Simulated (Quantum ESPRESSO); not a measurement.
# Collinear magnetic orders of LaCo2P2 with Quantum ESPRESSO, part 2 of 2

Does LaCo2P2 prefer parallel or opposed moments, or none?

Quantum ESPRESSO 7.5; PBEsol; plane waves with GBRV 1.5 PBEsol potentials, no spin-orbit coupling.

So far, absolute magnetization (μB): step 2 (start 1: ferro ++) 1.07.

### 4. Start 3: antiferro q=(0,0,1/2) +−−+

The cell is doubled to 10 atoms to hold this order. The wavevector q is in fractions of the reciprocal vectors of the crystal's primitive cell, as the cells of these inputs are built from it; moments change sign between cells as cos(2π q·R).

pw.in

```
&CONTROL
  calculation = 'scf'
  prefix = 'pwscf'
  outdir = './tmp'
  pseudo_dir = './pseudo'
  disk_io = 'nowf'
/
&SYSTEM
  ibrav = 0
  nat = 10
  ntyp = 4
  ecutwfc = 40
  ecutrho = 280
  nbnd = 70
  occupations = 'smearing'
  smearing = 'fd'
  degauss = 0.00734986
  nspin = 2
  starting_magnetization(1) = 0
  starting_magnetization(2) = 0.1176
  starting_magnetization(3) = -0.1176
  starting_magnetization(4) = 0
/
&ELECTRONS
  conv_thr = 2d-08
  electron_maxstep = 150
  mixing_beta = 0.3
/
ATOMIC_SPECIES
La    138.9055 la_pbesol_v1.uspp.F.UPF
Co1    58.9332 co_pbesol_v1.2.uspp.F.UPF
Co2    58.9332 co_pbesol_v1.2.uspp.F.UPF
P      30.9738 p_pbesol_v1.5.uspp.F.UPF
CELL_PARAMETERS angstrom
  -1.9001893235    1.9001893235    5.5070500327
   1.9001893235   -1.9001893235    5.5070500327
   3.8003786470    3.8003786470  -11.0141000654
ATOMIC_POSITIONS crystal
La      0.0000000000    0.0000000000    0.0000000000
La      0.0000000000    0.0000000000    0.5000000000
Co1     0.7500000000    0.2500000000    0.2500000000
Co2     0.7500000000    0.2500000000    0.7500000000
Co2     0.2500000000    0.7500000000    0.2500000000
Co1     0.2500000000    0.7500000000    0.7500000000
P       0.3503490900    0.3503490900    0.0000000000
P       0.3503490900    0.3503490900    0.5000000000
P       0.6496509100    0.6496509100    0.0000000000
P       0.6496509100    0.6496509100    0.5000000000
K_POINTS automatic
10 10 5 0 0 0
```

Started as:

```sh
OMP_NUM_THREADS=1 mpirun -n 8 pw.x -nk 8 -in pw.in > pw.out
```

Output:

```text
     [... lines left out ...]
Program PWSCF v.7.5 starts
     [... lines left out ...]
     number of atoms/cell      =           10
     [... lines left out ...]
     number of electrons       =       110.00
     number of Kohn-Sham states=           70
     kinetic-energy cutoff     =      40.0000  Ry
     charge density cutoff     =     280.0000  Ry
     scf convergence threshold =      2.0E-08
     [... lines left out ...]
      8 Sym. Ops., with inversion, found ( 4 have fractional translation)
     [... lines left out ...]
     number of k points=    93  Fermi-Dirac smearing, width (Ry)=  0.0073
     [... lines left out ...]
     iteration # 33     ecut=    40.00 Ry     beta= 0.30
     [... lines left out ...]
     Magnetic moment per site  (integrated on atomic sphere of radius R)
     atom   1 (R=0.212)  charge=  8.3859  magn= -0.0000
     atom   2 (R=0.212)  charge=  8.3859  magn= -0.0000
     atom   3 (R=0.148)  charge= 15.0463  magn=  0.2061
     atom   4 (R=0.148)  charge= 15.0463  magn= -0.2058
     atom   5 (R=0.148)  charge= 15.0463  magn= -0.2058
     atom   6 (R=0.148)  charge= 15.0463  magn=  0.2061
     atom   7 (R=0.148)  charge=  2.4749  magn= -0.0000
     atom   8 (R=0.148)  charge=  2.4749  magn= -0.0000
     atom   9 (R=0.148)  charge=  2.4749  magn= -0.0000
     atom  10 (R=0.148)  charge=  2.4749  magn= -0.0000
     [... lines left out ...]
     the Fermi energy is    14.3098 ev
!    total energy              =   -1460.16240005 Ry
     estimated scf accuracy    <       0.00000002 Ry
     smearing contrib. (-TS)   =      -0.02393053 Ry
     [... lines left out ...]
     total magnetization       =     0.00 Bohr mag/cell
     absolute magnetization    =     0.93 Bohr mag/cell
     convergence has been achieved in  33 iterations
```

Wall time 33 min (8 MPI ranks of Arm Neoverse N1, shared host); peak memory 3.1 GiB; 4.4 h of CPU time.

Spin moment in the atom's sphere by atom:

| atom | spin moment in the atom's sphere (μB) |
| --- | --- |
| La1 | 0.000 |
| La2 | 0.000 |
| Co3 | 0.206 |
| Co4 | -0.206 |
| Co5 | -0.206 |
| Co6 | 0.206 |
| P7 | 0.000 |
| P8 | 0.000 |
| P9 | 0.000 |
| P10 | 0.000 |

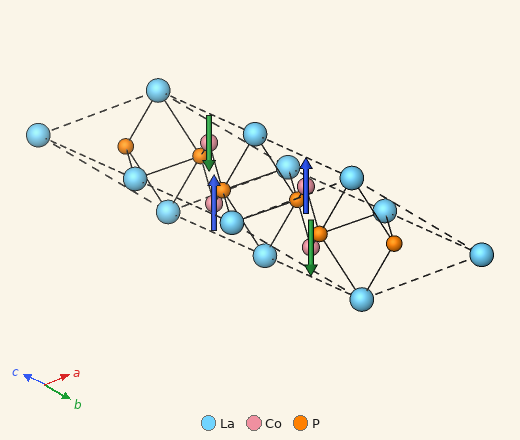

Spin moment in the atom's sphere as arrows, the longest 0.206 μB. Up and down stand for the sign. Arrows give size and sign along the axis of quantisation, drawn up and down the page. The two directions have two colours. Bonds to atoms that aren't drawn are left out. Some periodic images of atoms are drawn too.

This step gave:

```
smearing term TS       : 0.3256 eV
magnetization          : 0 μB
absolute magnetization : 0.928 μB
final state            : antiferromagnetic
```

### 5. Start 4: no spin polarisation

pw.in

```
&CONTROL
  calculation = 'scf'
  prefix = 'pwscf'
  outdir = './tmp'
  pseudo_dir = './pseudo'
  disk_io = 'nowf'
/
&SYSTEM
  ibrav = 0
  nat = 5
  ntyp = 3
  ecutwfc = 40
  ecutrho = 280
  nbnd = 37
  occupations = 'smearing'
  smearing = 'fd'
  degauss = 0.00734986
/
&ELECTRONS
  conv_thr = 1d-08
  electron_maxstep = 150
  mixing_beta = 0.3
/
ATOMIC_SPECIES
La    138.9055 la_pbesol_v1.uspp.F.UPF
Co     58.9332 co_pbesol_v1.2.uspp.F.UPF
P      30.9738 p_pbesol_v1.5.uspp.F.UPF
CELL_PARAMETERS angstrom
  -1.9001893235    1.9001893235    5.5070500327
   1.9001893235   -1.9001893235    5.5070500327
   1.9001893235    1.9001893235   -5.5070500327
ATOMIC_POSITIONS crystal
La      0.0000000000    0.0000000000    0.0000000000
Co      0.7500000000    0.2500000000    0.5000000000
Co      0.2500000000    0.7500000000    0.5000000000
P       0.3503490900    0.3503490900    0.0000000000
P       0.6496509100    0.6496509100    0.0000000000
K_POINTS automatic
10 10 10 0 0 0
```

Output:

```text
     [... lines left out ...]
Program PWSCF v.7.5 starts
     [... lines left out ...]
     number of atoms/cell      =            5
     [... lines left out ...]
     number of electrons       =        55.00
     number of Kohn-Sham states=           37
     kinetic-energy cutoff     =      40.0000  Ry
     charge density cutoff     =     280.0000  Ry
     scf convergence threshold =      1.0E-08
     [... lines left out ...]
     16 Sym. Ops., with inversion, found
     [... lines left out ...]
     number of k points=   102  Fermi-Dirac smearing, width (Ry)=  0.0073
     [... lines left out ...]
     iteration # 21     ecut=    40.00 Ry     beta= 0.30
     [... lines left out ...]
     the Fermi energy is    14.3105 ev
!    total energy              =    -730.08115079 Ry
     estimated scf accuracy    <          9.5E-09 Ry
     smearing contrib. (-TS)   =      -0.01261921 Ry
     [... lines left out ...]
     convergence has been achieved in  21 iterations
```

Elapsed: 2.9 min, on 8 MPI ranks; peak memory 1.2 GiB; 23 min of CPU time.

Numbers from this step:

| Property | Result |
| --- | --- |
| smearing term TS | 0.1717 eV |
| final state | non-magnetic (no spin polarisation) |

### 6. Energies of the orders

An order is kept where moments of 0.15 μB or more survive with the typed signs; meshes match where a doubled cell samples the same k points as the first cell.

Orders:

| start | final state | typed order kept | energy over the lowest (meV a seeded atom) | largest site moment (μB) | net moment (μB a cell of the first run) | mesh matched | CPU time (s) |
| --- | --- | --- | --- | --- | --- | --- | --- |
| ferro ++ | ferromagnetic | yes | 0 | 0.4677 | 0.9746 | yes | 2549 |
| antiferro +- | non-magnetic | no | 8.905 | 0 | 0 | yes | 3767 |
| antiferro q=(0,0,1/2) +--+ | antiferromagnetic | yes | 8.536 | 0.2061 | 0 | yes | 15897 |
| no spin polarisation | non-magnetic | - | 8.871 | 0 | 0 | yes | 1369 |

### 7. Outcome

```
lowest state found      : ferromagnetic (from ferro ++)
largest site moment     : 0.468 μB
next state with moments : antiferromagnetic, 8.54 meV a seeded atom higher
state without moments   : 8.87 meV a seeded atom higher
```

**Reading.** At this level spin polarisation gains little. The smearing terms TS of the orders run from 63 to 81 meV a seeded atom, so the differences would change at a smaller width: an order with a larger TS is lowered more by the smearing. 1 start lost its moments. This is the lowest of 4 collinear or spinless starts, no proof of the ground state. A computed site moment is spin alone and hangs on the region that is counted: the program's spheres do not touch and miss the tail of the moment. Measured moments hold any orbital part as well, and belong to the order of the sample, which need not be the order of this run. Energies are free energies at an electronic temperature of 1160 K, which lowers moments and differences where the moments are itinerant.

Calculation against experiment:

```
        quantity  measured  in the sphere
moment (Co) (μB)      0.44  0.47 (+6.3 %)
```

Measured values from arxiv:2107.02560 (2021).

How well it matches: The moment is off by +6.3 %. No cell relaxation is part of this session.

[Logs and program files are shortened in this print: banners, set-up blocks, solver, clock and traceback lines can be left out without a mark of their own.]

[Logs are printed without paths, hosts, clocks, repeated set-up lines and the standing remarks that a program may print on its own settings, such as how far it seeks lower states.]

[Hosts, paths, dates, database ids (printed as entryN), source tags and the programs' standing remarks are cut or masked in the printed files.]

[Where a cell is said to come from a database of computed structures, the database is the Materials Project.]
